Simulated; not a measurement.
# BGeF (singlet): PBE, BLYP, r2SCAN, B97M-V, PBE0, B3LYP, wB97M-V, B2PLYP over vertical spin and charge gaps, def2-QZVPP

How well do these functionals follow the top wave-function level for BGeF (singlet) over vertical spin and charge gaps?

Program: an electronic-structure code, Gaussian basis. Level of theory: def2-QZVPP, all electrons in the functionals, frozen cores in the correlation of double hybrids and RPA. These are calculated values, not measurements.

Plan: PBE, BLYP, r2SCAN, B97M-V, PBE0, B3LYP, wB97M-V, B2PLYP, at charge 0, singlet; charge 0, triplet; charge 1, doublet.

6 further runs of the same task are left out: 6 set aside as unsound or not needed.

### 1 The system

The geometry is a PBE0/def2-TZVP stationary point (not a proven minimum). No spin-orbit coupling is included. The filled d shell of Ge may be among the frozen orbitals whatever the setting's name suggests; the logs give the count.

3 atoms, charge 0, spin multiplicity 1.

Atoms are counted from 1 here; the program's logs count them from 0.

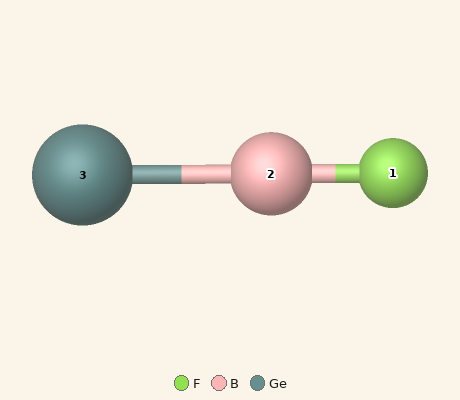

The structure; fluorine green, boron pink, germanium teal; atoms are numbered from 1 in the order of the file.

Geometry (Å):

```mol
BFGe
  3D, bonds by distance, orders not assigned

  3  2  0  0  0  0  0  0  0  0999 V2000
    0.0000    0.0000   -1.5165 F   0  0
    0.0000    0.0000   -0.2354 B   0  0
    0.0000    0.0000    1.7519 Ge  0  0
  1  2  8  0
  2  3  8  0
M  END
```

No dispersion term is added; B97M-V, wB97M-V hold VV10 nonlocal correlation. B3LYP takes the VWN-RPA correlation.

The geometry shown and the zero of energy belong to the point charge 0, singlet. The yardstick, RCCSD(T), and other wave-function levels (R restricted, U unrestricted, valence and pair active spaces) come from earlier runs.

### 2 PBE, charge 0, singlet

File in.yaml:

```yaml
crystal:
  periodic: [false, false, false]
  atoms:
    - {symbol: F, position_ang: [0.000000, 0.000000, -1.516500]}
    - {symbol: B, position_ang: [0.000000, 0.000000, -0.235400]}
    - {symbol: Ge, position_ang: [0.000000, 0.000000, 1.751900]}
basis:
  gaussian: {orbitals: "def2-QZVPP.json"}
magnetization: {spin_polarized: true, initial_magnetization: 0}
hamiltonian: {xc: {name: PBE}}
output: {orbitals: {seedname: orbitals}}
```

Started as:

```bash
dft run in.yaml --threads 1 --pin off --events-out ev --progress --plain --max-ram 2393MiB
```

Standard output:

```text
Functional definition: PBE
  name "PBE"
  cite "Perdew, Burke & Ernzerhof, Phys. Rev. Lett. 77, 3865 (1996) doi:10.1103/PhysRevLett.77.3865"
  parent pbe
  parameter kappa = 0.804
  parameter beta = 0.06672455060314922
  exchange = pbe_x(kappa = kappa, mu = beta*pi^2/3)
  correlation = pbe_c(beta = beta)
881 factors; their error is unknown
mean field evaluation 1: about -59897.7784 eV, gradient 2.6e1 eV
mean field evaluation 2: about -59889.6270 eV, gradient 5.1e1 eV
mean field evaluation 4: about -59900.1442 eV, gradient 6.7e0 eV
mean field evaluation 8: about -59900.2982 eV, gradient 2.7e0 eV
mean field evaluation 16: about -59900.7632 eV, gradient 2.4e0 eV
mean field evaluation 32: about -59900.9281 eV, gradient 2.6e0 eV
mean field evaluation 64: about -59900.6932 eV, gradient 5.3e0 eV
mean field -59900.98836551 eV, -2201.3207200845 hartree, gradient 2.6e-5 eV, S^2 1.005690; 7 other end points of the search recorded, 0 dependent functions left out
reference -59900.98840201 eV, -2201.3207214256 hartree; 23, 23 occupied and 180, 180 virtual orbitals, 881 factors
Total energy: -59900.98840201 eV, -2201.3207214256 hartree
```

It took 47 s on 1 thread of Arm Neoverse N1, shared host; peak memory 0.45 GiB.

From the report: ⟨S²⟩ of the determinant 1.006 (pure singlet: 0.00). The determinant is far from a pure spin state, so its energy mixes those of several spin states (harmless only where they are near-degenerate, as at dissociation).

### 3 PBE, charge 0, triplet

Changes to in.yaml since step 2:

```diff
@@ -8,3 +8,3 @@
   gaussian: {orbitals: "def2-QZVPP.json"}
-magnetization: {spin_polarized: true, initial_magnetization: 0}
+magnetization: {spin_polarized: true, initial_magnetization: 2}
 hamiltonian: {xc: {name: PBE}}
```

Same command.

Standard output:

```text
Functional definition: PBE
  name "PBE"
  cite "Perdew, Burke & Ernzerhof, Phys. Rev. Lett. 77, 3865 (1996) doi:10.1103/PhysRevLett.77.3865"
  parent pbe
  parameter kappa = 0.804
  parameter beta = 0.06672455060314922
  exchange = pbe_x(kappa = kappa, mu = beta*pi^2/3)
  correlation = pbe_c(beta = beta)
881 factors; their error is unknown
mean field evaluation 1: about -59898.5248 eV, gradient 2.7e1 eV
mean field evaluation 2: about -59891.1209 eV, gradient 4.9e1 eV
mean field evaluation 4: about -59901.1579 eV, gradient 3.5e0 eV
mean field evaluation 8: about -59901.1924 eV, gradient 1.7e-1 eV
mean field evaluation 16: about -59901.1924 eV, gradient 2.4e-5 eV
mean field -59901.19240651 eV, -2201.3282184529 hartree, gradient 2.4e-5 eV, S^2 2.005228; 0 other end points of the search recorded, 0 dependent functions left out
reference -59901.19244506 eV, -2201.3282198695 hartree; 24, 22 occupied and 179, 181 virtual orbitals, 881 factors
Total energy: -59901.19244506 eV, -2201.3282198695 hartree
```

Run time: 9 s. Hardware: 1 thread of Arm Neoverse N1, shared host.

From the report: ⟨S²⟩ of the determinant 2.005 (pure triplet: 2.00).

From charge 0, singlet: -0.204 eV.

### 4 PBE, charge 1, doublet

Changes to in.yaml since step 3:

```diff
@@ -8,3 +8,4 @@
   gaussian: {orbitals: "def2-QZVPP.json"}
-magnetization: {spin_polarized: true, initial_magnetization: 2}
+total_charge: 1
+magnetization: {spin_polarized: true, initial_magnetization: 1}
 hamiltonian: {xc: {name: PBE}}
```

The command is unchanged.

Standard output:

```text
Functional definition: PBE
  name "PBE"
  cite "Perdew, Burke & Ernzerhof, Phys. Rev. Lett. 77, 3865 (1996) doi:10.1103/PhysRevLett.77.3865"
  parent pbe
  parameter kappa = 0.804
  parameter beta = 0.06672455060314922
  exchange = pbe_x(kappa = kappa, mu = beta*pi^2/3)
  correlation = pbe_c(beta = beta)
881 factors; their error is unknown
mean field evaluation 1: about -59877.5723 eV, gradient 6.8e1 eV
mean field evaluation 2: about -59580.2185 eV, gradient 2.0e2 eV
mean field evaluation 4: about -59891.2353 eV, gradient 2.2e1 eV
mean field evaluation 8: about -59892.9098 eV, gradient 2.1e-1 eV
mean field evaluation 16: about -59892.9011 eV, gradient 3.0e-5 eV
mean field evaluation 32: about -59892.9011 eV, gradient 2.5e-5 eV
mean field -59892.90111669 eV, -2201.0235191719 hartree, gradient 2.5e-5 eV, S^2 0.752784; 2 other end points of the search recorded, 0 dependent functions left out
reference -59892.90115457 eV, -2201.0235205638 hartree; 23, 22 occupied and 180, 181 virtual orbitals, 881 factors
Total energy: -59892.90115457 eV, -2201.0235205638 hartree
```

Wall time 16 s (1 thread of Arm Neoverse N1, shared host); peak memory 0.39 GiB.

From the report: ⟨S²⟩ of the determinant 0.753 (pure doublet: 0.75).

From charge 0, singlet: +8.087 eV.

### 5 BLYP, charge 0, singlet

Changes to in.yaml since step 4:

```diff
@@ -8,5 +8,3 @@
   gaussian: {orbitals: "def2-QZVPP.json"}
-total_charge: 1
-magnetization: {spin_polarized: true, initial_magnetization: 1}
-hamiltonian: {xc: {name: PBE}}
-output: {orbitals: {seedname: orbitals}}
+magnetization: {spin_polarized: true, initial_magnetization: 0}
+hamiltonian: {xc: {name: BLYP}}
```

Launched as before.

Standard output (excerpt; [...] marks lines left out):

```text
Functional definition: BLYP
  name "BLYP"
  cite "Becke, Phys. Rev. A 38, 3098 (1988) doi:10.1103/PhysRevA.38.3098"
  cite "Lee, Yang & Parr, Phys. Rev. B 37, 785 (1988) doi:10.1103/PhysRevB.37.785"
[...]
881 factors; their error is unknown
[...]
mean field -59914.59503786 eV, -2201.8207560702 hartree, gradient 1.5e-5 eV, S^2 1.003879; 7 other end points of the search recorded, 0 dependent functions left out
reference -59914.59529980 eV, -2201.8207656963 hartree; 23, 23 occupied and 180, 180 virtual orbitals, 881 factors
Total energy: -59914.59529980 eV, -2201.8207656963 hartree
```

Run time: 47 s. Hardware: 1 thread of Arm Neoverse N1, shared host; peak memory 0.45 GiB.

From the report: ⟨S²⟩ of the determinant 1.004 (pure singlet: 0.00). The determinant is far from a pure spin state, so its energy mixes those of several spin states (harmless only where they are near-degenerate, as at dissociation).

### 6 BLYP, charge 0, triplet

Changes to in.yaml since step 5:

```diff
@@ -8,3 +8,3 @@
   gaussian: {orbitals: "def2-QZVPP.json"}
-magnetization: {spin_polarized: true, initial_magnetization: 0}
+magnetization: {spin_polarized: true, initial_magnetization: 2}
 hamiltonian: {xc: {name: BLYP}}
```

The command is unchanged.

Standard output:

```text
Functional definition: BLYP
  name "BLYP"
  cite "Becke, Phys. Rev. A 38, 3098 (1988) doi:10.1103/PhysRevA.38.3098"
  cite "Lee, Yang & Parr, Phys. Rev. B 37, 785 (1988) doi:10.1103/PhysRevB.37.785"
  parameter beta = 0.0042
  parameter a = 0.04918
  parameter b = 0.132
  parameter c = 0.2533
  parameter d = 0.349
  exchange = b88_x(beta = beta)
  correlation = lyp_c(a = a, b = b, c = c, d = d)
881 factors; their error is unknown
mean field evaluation 1: about -59911.7777 eV, gradient 2.9e1 eV
mean field evaluation 2: about -59902.7601 eV, gradient 5.5e1 eV
mean field evaluation 4: about -59914.6863 eV, gradient 3.9e0 eV
mean field evaluation 8: about -59914.7443 eV, gradient 1.1e-1 eV
mean field evaluation 16: about -59914.7347 eV, gradient 1.0e-4 eV
mean field -59914.73470995 eV, -2201.8258889249 hartree, gradient 2.9e-5 eV, S^2 2.003460; 0 other end points of the search recorded, 0 dependent functions left out
reference -59914.73497377 eV, -2201.8258986200 hartree; 24, 22 occupied and 179, 181 virtual orbitals, 881 factors
Total energy: -59914.73497377 eV, -2201.8258986200 hartree
```

Run time: 11 s. Hardware: 1 thread of Arm Neoverse N1, shared host.

From the report: ⟨S²⟩ of the determinant 2.003 (pure triplet: 2.00).

From charge 0, singlet: -0.140 eV.

### 7 BLYP, charge 1, doublet

Changes to in.yaml since step 6:

```diff
@@ -8,3 +8,4 @@
   gaussian: {orbitals: "def2-QZVPP.json"}
-magnetization: {spin_polarized: true, initial_magnetization: 2}
+total_charge: 1
+magnetization: {spin_polarized: true, initial_magnetization: 1}
 hamiltonian: {xc: {name: BLYP}}
```

Same command.

Standard output:

```text
Functional definition: BLYP
  name "BLYP"
  cite "Becke, Phys. Rev. A 38, 3098 (1988) doi:10.1103/PhysRevA.38.3098"
  cite "Lee, Yang & Parr, Phys. Rev. B 37, 785 (1988) doi:10.1103/PhysRevB.37.785"
  parameter beta = 0.0042
  parameter a = 0.04918
  parameter b = 0.132
  parameter c = 0.2533
  parameter d = 0.349
  exchange = b88_x(beta = beta)
  correlation = lyp_c(a = a, b = b, c = c, d = d)
881 factors; their error is unknown
mean field evaluation 1: about -59890.5994 eV, gradient 7.1e1 eV
mean field evaluation 2: about -59582.9911 eV, gradient 2.0e2 eV
mean field evaluation 4: about -59904.7235 eV, gradient 2.3e1 eV
mean field evaluation 8: about -59906.6907 eV, gradient 2.3e-1 eV
mean field evaluation 16: about -59906.6820 eV, gradient 3.9e-5 eV
mean field -59906.68198557 eV, -2201.5299567623 hartree, gradient 2.6e-5 eV, S^2 0.751927; 2 other end points of the search recorded, 0 dependent functions left out
reference -59906.68225279 eV, -2201.5299665824 hartree; 23, 22 occupied and 180, 181 virtual orbitals, 881 factors
Total energy: -59906.68225279 eV, -2201.5299665824 hartree
```

Run time: 18 s. Hardware: 1 thread of Arm Neoverse N1, shared host; peak memory 0.39 GiB.

From the report: ⟨S²⟩ of the determinant 0.752 (pure doublet: 0.75).

From charge 0, singlet: +7.913 eV.

### 8 r2SCAN, charge 0, singlet

Changes to in.yaml since step 7:

```diff
@@ -8,4 +8,3 @@
   gaussian: {orbitals: "def2-QZVPP.json"}
-total_charge: 1
-magnetization: {spin_polarized: true, initial_magnetization: 1}
-hamiltonian: {xc: {name: BLYP}}
+magnetization: {spin_polarized: true, initial_magnetization: 0}
+hamiltonian: {xc: {name: r2SCAN}}
```

The command is unchanged.

Standard output (excerpt; [...] marks lines left out):

```text
Functional definition: r2SCAN
  name "r2SCAN"
  cite "Furness, Kaplan, Ning, Perdew & Sun, J. Phys. Chem. Lett. 11, 8208 (2020) doi:10.1021/acs.jpclett.0c02405"
  cite "Furness, Kaplan, Ning, Perdew & Sun, J. Phys. Chem. Lett. 11, 9248 (2020) doi:10.1021/acs.jpclett.0c03077"
  parent r2scan
[...]
881 factors; their error is unknown
[...]
mean field -59911.25642783 eV, -2201.6980644147 hartree, gradient 2.4e-5 eV, S^2 1.012688; 7 other end points of the search recorded, 0 dependent functions left out
reference -59911.25644361 eV, -2201.6980649946 hartree; 23, 23 occupied and 180, 180 virtual orbitals, 881 factors
Total energy: -59911.25644361 eV, -2201.6980649946 hartree
```

Wall time 2.1 min (1 thread of Arm Neoverse N1, shared host); peak memory 0.48 GiB.

From the report: ⟨S²⟩ of the determinant 1.013 (pure singlet: 0.00). The determinant is far from a pure spin state, so its energy mixes those of several spin states (harmless only where they are near-degenerate, as at dissociation).

### 9 r2SCAN, charge 0, triplet

Changes to in.yaml since step 8:

```diff
@@ -8,3 +8,3 @@
   gaussian: {orbitals: "def2-QZVPP.json"}
-magnetization: {spin_polarized: true, initial_magnetization: 0}
+magnetization: {spin_polarized: true, initial_magnetization: 2}
 hamiltonian: {xc: {name: r2SCAN}}
```

Launched as before.

Standard output:

```text
Functional definition: r2SCAN
  name "r2SCAN"
  cite "Furness, Kaplan, Ning, Perdew & Sun, J. Phys. Chem. Lett. 11, 8208 (2020) doi:10.1021/acs.jpclett.0c02405"
  cite "Furness, Kaplan, Ning, Perdew & Sun, J. Phys. Chem. Lett. 11, 9248 (2020) doi:10.1021/acs.jpclett.0c03077"
  parent r2scan
  parameter k0 = 0.174
  parameter k1 = 0.065
  parameter a1 = 4.9479
  exchange = r2scan_x(k0 = k0, k1 = k1, a1 = a1)
  correlation = r2scan_c
881 factors; their error is unknown
mean field evaluation 1: about -59909.5525 eV, gradient 2.2e1 eV
mean field evaluation 2: about -59905.9154 eV, gradient 3.7e1 eV
mean field evaluation 4: about -59911.4004 eV, gradient 1.9e0 eV
mean field evaluation 8: about -59911.4180 eV, gradient 1.6e-1 eV
mean field evaluation 16: about -59911.4084 eV, gradient 1.4e-4 eV
mean field -59911.40839153 eV, -2201.7036489775 hartree, gradient 2.5e-5 eV, S^2 2.011703; 0 other end points of the search recorded, 0 dependent functions left out
reference -59911.40840728 eV, -2201.7036495566 hartree; 24, 22 occupied and 179, 181 virtual orbitals, 881 factors
Total energy: -59911.40840728 eV, -2201.7036495566 hartree
```

It took 22 s on 1 thread of Arm Neoverse N1, shared host; peak memory 0.27 GiB.

From the report: ⟨S²⟩ of the determinant 2.012 (pure triplet: 2.00).

From charge 0, singlet: -0.152 eV.

### 10 r2SCAN, charge 1, doublet

Changes to in.yaml since step 9:

```diff
@@ -8,3 +8,4 @@
   gaussian: {orbitals: "def2-QZVPP.json"}
-magnetization: {spin_polarized: true, initial_magnetization: 2}
+total_charge: 1
+magnetization: {spin_polarized: true, initial_magnetization: 1}
 hamiltonian: {xc: {name: r2SCAN}}
```

Launched as before.

Standard output (excerpt; [...] marks lines left out):

```text
Functional definition: r2SCAN
  name "r2SCAN"
  cite "Furness, Kaplan, Ning, Perdew & Sun, J. Phys. Chem. Lett. 11, 8208 (2020) doi:10.1021/acs.jpclett.0c02405"
  cite "Furness, Kaplan, Ning, Perdew & Sun, J. Phys. Chem. Lett. 11, 9248 (2020) doi:10.1021/acs.jpclett.0c03077"
  parent r2scan
[...]
881 factors; their error is unknown
[...]
mean field -59902.95908940 eV, -2201.3931428515 hartree, gradient 8.9e-6 eV, S^2 0.756107; 2 other end points of the search recorded, 0 dependent functions left out
reference -59902.95910370 eV, -2201.3931433768 hartree; 23, 22 occupied and 180, 181 virtual orbitals, 881 factors
Total energy: -59902.95910370 eV, -2201.3931433768 hartree
```

It took 58 s on 1 thread of Arm Neoverse N1, shared host; peak memory 0.45 GiB.

From the report: ⟨S²⟩ of the determinant 0.756 (pure doublet: 0.75).

From charge 0, singlet: +8.297 eV.

### 11 B97M-V, charge 0, singlet

Changes to in.yaml since step 10:

```diff
@@ -8,4 +8,3 @@
   gaussian: {orbitals: "def2-QZVPP.json"}
-total_charge: 1
-magnetization: {spin_polarized: true, initial_magnetization: 1}
-hamiltonian: {xc: {name: r2SCAN}}
+magnetization: {spin_polarized: true, initial_magnetization: 0}
+hamiltonian: {xc: {name: B97M-V}}
```

Launched as before.

Standard output (excerpt; [...] marks lines left out):

```text
Functional definition: B97M-V
  name "B97M-V"
  cite "Mardirossian & Head-Gordon, J. Chem. Phys. 142, 074111 (2015) doi:10.1063/1.4907719"
  cite "Becke, J. Chem. Phys. 107, 8554 (1997) doi:10.1063/1.475007"
  cite "Vydrov & Van Voorhis, J. Chem. Phys. 133, 244103 (2010) doi:10.1063/1.3521275"
  # Of w^i u^j: cxij and so on, Table III.
[...]
  gx(w, u) = cx00 + cx01*u + cx02*u^2 + (cx10 + cx11*u)*w
  gss(w, u) = css00 + css02*u^2 + css10*w + (css32*w^3 + css42*w^4)*u^2
  gos(w, u) = cos00 + cos01*u + cos03*u^3 + cos10*w + cos32*w^3*u^2
[...]
      + integral(e_c_pw_mod_opposite_spin*gos(b97_w_opposite, b97_u_opposite)) + vv10(b, c)
881 factors; their error is unknown
[...]
mean field -59901.49282152 eV, -2201.3392585008 hartree, gradient 2.5e-5 eV, S^2 1.006623; 7 other end points of the search recorded, 0 dependent functions left out
reference -59901.49287403 eV, -2201.3392604303 hartree; 23, 23 occupied and 180, 180 virtual orbitals, 881 factors
Total energy: -59901.49287403 eV, -2201.3392604303 hartree
```

Run time: 2.9 min. Hardware: 1 thread of Arm Neoverse N1, shared host; peak memory 0.57 GiB.

From the report: ⟨S²⟩ of the determinant 1.007 (pure singlet: 0.00). The determinant is far from a pure spin state, so its energy mixes those of several spin states (harmless only where they are near-degenerate, as at dissociation).

### 12 B97M-V, charge 0, triplet

Changes to in.yaml since step 11:

```diff
@@ -8,3 +8,3 @@
   gaussian: {orbitals: "def2-QZVPP.json"}
-magnetization: {spin_polarized: true, initial_magnetization: 0}
+magnetization: {spin_polarized: true, initial_magnetization: 2}
 hamiltonian: {xc: {name: B97M-V}}
```

Same command.

Standard output (excerpt; [...] marks lines left out):

```text
Functional definition: B97M-V
  name "B97M-V"
  cite "Mardirossian & Head-Gordon, J. Chem. Phys. 142, 074111 (2015) doi:10.1063/1.4907719"
  cite "Becke, J. Chem. Phys. 107, 8554 (1997) doi:10.1063/1.475007"
  cite "Vydrov & Van Voorhis, J. Chem. Phys. 133, 244103 (2010) doi:10.1063/1.3521275"
  # Of w^i u^j: cxij and so on, Table III.
[...]
  gx(w, u) = cx00 + cx01*u + cx02*u^2 + (cx10 + cx11*u)*w
  gss(w, u) = css00 + css02*u^2 + css10*w + (css32*w^3 + css42*w^4)*u^2
  gos(w, u) = cos00 + cos01*u + cos03*u^3 + cos10*w + cos32*w^3*u^2
[...]
      + integral(e_c_pw_mod_opposite_spin*gos(b97_w_opposite, b97_u_opposite)) + vv10(b, c)
881 factors; their error is unknown
[...]
mean field -59901.72101336 eV, -2201.3476443961 hartree, gradient 8.8e-5 eV, S^2 2.009121; 0 other end points of the search recorded, 0 dependent functions left out
reference -59901.72106843 eV, -2201.3476464201 hartree; 24, 22 occupied and 179, 181 virtual orbitals, 881 factors
Total energy: -59901.72106843 eV, -2201.3476464201 hartree
```

Run time: 35 s. Hardware: 1 thread of Arm Neoverse N1, shared host; peak memory 0.33 GiB.

From the report: ⟨S²⟩ of the determinant 2.009 (pure triplet: 2.00).

From charge 0, singlet: -0.228 eV.

### 13 B97M-V, charge 1, doublet

Changes to in.yaml since step 12:

```diff
@@ -8,3 +8,4 @@
   gaussian: {orbitals: "def2-QZVPP.json"}
-magnetization: {spin_polarized: true, initial_magnetization: 2}
+total_charge: 1
+magnetization: {spin_polarized: true, initial_magnetization: 1}
 hamiltonian: {xc: {name: B97M-V}}
```

The command is unchanged.

Standard output (excerpt; [...] marks lines left out):

```text
Functional definition: B97M-V
  name "B97M-V"
  cite "Mardirossian & Head-Gordon, J. Chem. Phys. 142, 074111 (2015) doi:10.1063/1.4907719"
  cite "Becke, J. Chem. Phys. 107, 8554 (1997) doi:10.1063/1.475007"
  cite "Vydrov & Van Voorhis, J. Chem. Phys. 133, 244103 (2010) doi:10.1063/1.3521275"
  # Of w^i u^j: cxij and so on, Table III.
[...]
  gx(w, u) = cx00 + cx01*u + cx02*u^2 + (cx10 + cx11*u)*w
  gss(w, u) = css00 + css02*u^2 + css10*w + (css32*w^3 + css42*w^4)*u^2
  gos(w, u) = cos00 + cos01*u + cos03*u^3 + cos10*w + cos32*w^3*u^2
[...]
      + integral(e_c_pw_mod_opposite_spin*gos(b97_w_opposite, b97_u_opposite)) + vv10(b, c)
881 factors; their error is unknown
[...]
mean field -59893.50176120 eV, -2201.0455924506 hartree, gradient 7.7e-5 eV, S^2 0.753893; 2 other end points of the search recorded, 0 dependent functions left out
reference -59893.50181474 eV, -2201.0455944182 hartree; 23, 22 occupied and 180, 181 virtual orbitals, 881 factors
Total energy: -59893.50181474 eV, -2201.0455944182 hartree
```

Wall time 51 s (1 thread of Arm Neoverse N1, shared host); peak memory 0.46 GiB.

From the report: ⟨S²⟩ of the determinant 0.754 (pure doublet: 0.75).

From charge 0, singlet: +7.991 eV.

### 14 PBE0, charge 0, singlet

Changes to in.yaml since step 13:

```diff
@@ -8,4 +8,4 @@
   gaussian: {orbitals: "def2-QZVPP.json"}
-total_charge: 1
-magnetization: {spin_polarized: true, initial_magnetization: 1}
-hamiltonian: {xc: {name: B97M-V}}
+magnetization: {spin_polarized: true, initial_magnetization: 0}
+hamiltonian: {xc: {name: PBE0}}
+output: {orbitals: {seedname: orbitals}}
```

Launched as before.

Standard output (excerpt; [...] marks lines left out):

```text
Functional definition: PBE0
  name "PBE0"
  cite "Adamo & Barone, J. Chem. Phys. 110, 6158 (1999) doi:10.1063/1.478522"
  cite "Perdew, Burke & Ernzerhof, Phys. Rev. Lett. 77, 3865 (1996) doi:10.1103/PhysRevLett.77.3865"
  parent pbe
[...]
928 factors; their error is unknown
[...]
mean field -59902.28975164 eV, -2201.3685451425 hartree, gradient 6.7e-6 eV, S^2 1.007564; 7 other end points of the search recorded, 0 dependent functions left out
reference -59902.28977904 eV, -2201.3685461493 hartree; 23, 23 occupied and 180, 180 virtual orbitals, 928 factors
Total energy: -59902.28977904 eV, -2201.3685461493 hartree
```

Run time: 74 s. Hardware: 1 thread of Arm Neoverse N1, shared host; peak memory 0.5 GiB.

From the report: ⟨S²⟩ of the determinant 1.008 (pure singlet: 0.00). The determinant is far from a pure spin state, so its energy mixes those of several spin states (harmless only where they are near-degenerate, as at dissociation).

(Part 1 of 2 ends here.)
